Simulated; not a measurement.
# Formation energy of Mg_i in MgH₂

A Mg interstitial, placed in a void with 4 neighbours (Mg_i) in MgH₂ (P4₂/mnm), in a supercell of 96 atoms, by PBE. Zero on the horizontal axis is the valence edge.

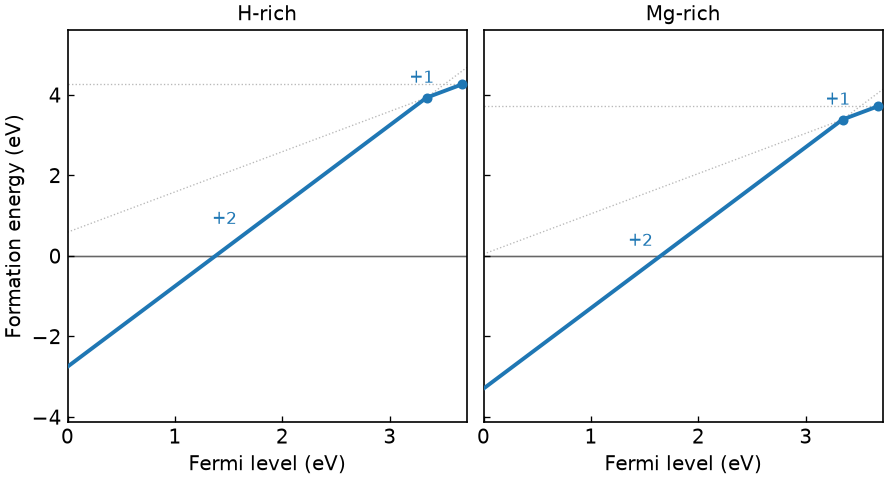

As the Fermi level rises through the gap, the lowest state goes +2 → +1 → 0. The transition levels are ε(+2/+1) = 3.34 eV and ε(+1/0) = 3.67 eV above the valence edge. ε(+1/0) lies so close to a band edge that a cell of 96 atoms can't tell it from a shallow level. Going from H-rich to Mg-rich conditions lowers all formation energies by 0.54 eV and leaves the transition levels where they are. Dotted lines continue the other charge states. Under H-rich and Mg-rich conditions the energy falls below zero for some positions of the Fermi level, where the crystal would take up the defect by itself. Each limit is set by that element alone; where another compound of these elements is stable, the true range is narrower. Charge states from +2 to −1 were run. In charge state −1 carriers would sit in a band of the host, so it is left out. Only this site was run; in some charge states another one may be lower. Charged states carry corrections for the periodic images and the potential's zero, of up to 1.10 eV. The gap of 3.72 eV is that of PBE, which is as a rule too small; with a hybrid functional levels can move by an eV or more too.

Unless a measurement is named, the values are calculated.

Measured cost of this study's runs, whether or not they are used above, all on 4 threads of Arm Neoverse V2, shared host:

| run | level | formula | atoms | charge | k-mesh | cutoff | wall time |
| --- | --- | --- | --- | --- | --- | --- | --- |
| cell relaxation | PBE | MgH2 | 6 | 0 | 6×6×9 | 420 eV | 1.8 s |
| DFPT phonons | PBE | MgH2 | 6 | 0 | 5×5×8 | 420 eV | 17 s |
| relaxation of atoms | PBE, spin-polarised | Mg33H64 | 97 | -1 | 1×1×1 | 420 eV | 95 s |
| relaxation of atoms | PBE | Mg33H64 | 97 | 0 | 1×1×1 | 420 eV | 42 s |
| relaxation of atoms | PBE, spin-polarised | Mg33H64 | 97 | +1 | 1×1×1 | 420 eV | 70 s |
| relaxation of atoms | PBE | Mg33H64 | 97 | +2 | 1×1×1 | 420 eV | 31 s |
| relaxation of atoms and bands | PBE | MgH2 | 48 | 0 | 1×1×2 | 420 eV | 7 min |
| SCF and fields at the nuclei, from a saved state | PBE, spin-polarised | Mg33H64 | 97 | -1 | 2×2×2 | 420 eV | 3.4 min |
| SCF, from a saved state | PBE | Mg33H64 | 97 | 0 | 2×2×2 | 420 eV | 81 s |
| SCF and fields at the nuclei, from a saved state | PBE, spin-polarised | Mg33H64 | 97 | +1 | 2×2×2 | 420 eV | 3.4 min |
| SCF, from a saved state | PBE | Mg33H64 | 97 | +2 | 2×2×2 | 420 eV | 76 s |
| SCF and bands | PBE | MgH2 | 48 | 0 | 2×2×4 | 420 eV | 11 min |
| place-levels (post-processing) | PBE | Mg33H64 | 97 | 0 | – | – | 0.3 s |

Each time is that of one step. Some steps read the files of earlier runs, which need not all be listed here.
